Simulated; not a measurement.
# Magnetic order in a calculation of EuTiO₃

EuTiO₃ in the tetragonal space group I4/mcm. Collinear spins, PBE+U. Red arrows stand for moments up, blue ones for moments down; the arrows' direction in space is only a way to draw them. Other atoms are drawn small. Thin lines mark a cell that repeats in the calculation.

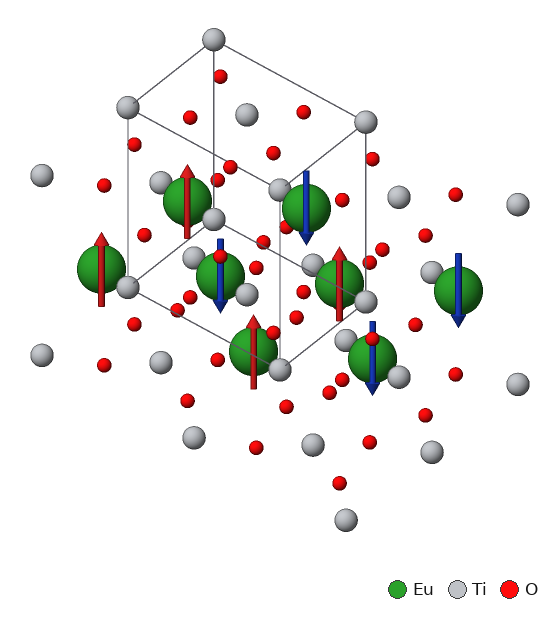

The Eu atoms carry 6.74 μB each, as the program attributes them to the atoms. Counted once each, as many moments point up as down, so the order is antiferromagnetic; the picture shows some atoms more than once. Seen from any one Eu atom, all four Eu at 3.88 Å are antiparallel; both Eu at 3.94 Å are antiparallel; all four Eu at 5.48 Å are parallel. One run doesn't tell whether another order has a lower energy.

Measured cost: 47 s on 4 threads of Arm Neoverse V2, shared host (SCF, PBE+U, spin-polarised, EuTiO3, 10 atoms, k-mesh 8×8×8, cutoff 420 eV).
